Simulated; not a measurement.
## Single-point calculation of ZrH3IO3

- system: ZrH3IO3, SMILES [OH][Zr]([OH])([OH])[I]
- method: RKS PBE0-d3bjatm/def2-SVP

The geometry comes from this level: PBE0-D4/def2-TZVP.

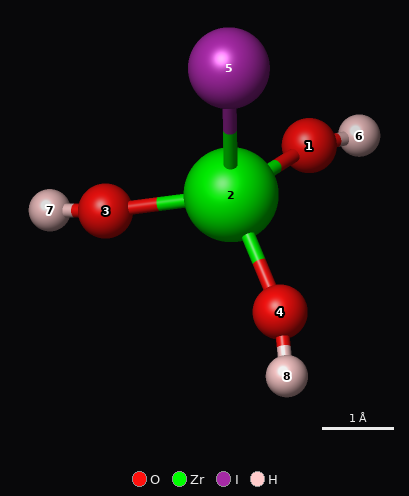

The structure (ball-and-stick view, seen at a tilt; atoms are numbered from 1 in the order of the input). Sticks mark near contacts. Bond lengths as drawn: H–O 0.95 Å, I–Zr 2.76 Å and O–Zr 1.91 Å.

## Input
```yaml
crystal:
  periodic: [false, false, false]
  atoms:
    - {symbol: O, position_ang: [-0.720399, 1.590120, 0.581741]}
    - {symbol: Zr, position_ang: [0.045444, 0.054779, -0.253583]}
    - {symbol: O, position_ang: [1.699166, -0.391473, 0.587589]}
    - {symbol: O, position_ang: [-1.161885, -1.419121, -0.146538]}
    - {symbol: I, position_ang: [0.522163, 0.628899, -2.915263]}
    - {symbol: H, position_ang: [-1.316887, 2.197079, 1.009978]}
    - {symbol: H, position_ang: [2.480086, -0.383030, 1.133188]}
    - {symbol: H, position_ang: [-1.547688, -2.277263, 0.002899]}
basis:
  gaussian: {orbitals: def2-SVP, fitting: {mean_field: def2-universal-jkfit}}
hamiltonian: {xc: {name: PBE0}, dispersion: d3bjatm}
```

Launch command:
```bash
dft run in.yaml --threads 4 --pin off --events-out ev --progress --plain --max-ram 10444MiB
```

## What the program printed
```
Functional definition: PBE0
  name "PBE0"
  cite "Adamo & Barone, J. Chem. Phys. 110, 6158 (1999) doi:10.1063/1.478522"
  cite "Perdew, Burke & Ernzerhof, Phys. Rev. Lett. 77, 3865 (1996) doi:10.1103/PhysRevLett.77.3865"
  parent pbe
  parameter a = 0.25
  parameter kappa = 0.804
  parameter beta = 0.06672455060314922
  exchange = (1 - a)*pbe_x(kappa = kappa, mu = beta*pi^2/3) + a*exact_x
  correlation = pbe_c(beta = beta)
758 factors; integrals over basis functions are off by at most 1.6e-1 eV
mean field evaluation 1: about -15553.9311 eV, gradient 8.7e1 eV
mean field evaluation 2: about -15496.7557 eV, gradient 1.9e2 eV
mean field evaluation 4: about -15567.0647 eV, gradient 8.4e0 eV
mean field evaluation 8: about -15567.2915 eV, gradient 2.4e-1 eV
mean field evaluation 16: about -15567.2917 eV, gradient 7.7e-5 eV
mean field -15567.29167337 eV, -572.0874171070 hartree, gradient 7.7e-5 eV, S^2 0.000000; 0 other end points of the search recorded, 0 dependent functions left out
reference -15567.29173436 eV, -572.0874193483 hartree; 32, 32 occupied and 82, 82 virtual orbitals, 758 factors
Total energy: -15567.45812617 eV, -572.0935341345 hartree
```

## Results in brief

```tsv
quantity	value
outcome	converged
total energy	−15567.4581 eV
mean-field energy	−15567.2917 eV
dispersion energy	−0.1664 eV
SCF solution under orbital rotations	stable
hardware	4 threads of Arm Neoverse V1, 23 GiB of memory available, shared host
wall time	1.4 s (CPU time 5 s)
peak memory	0.21 GiB
```
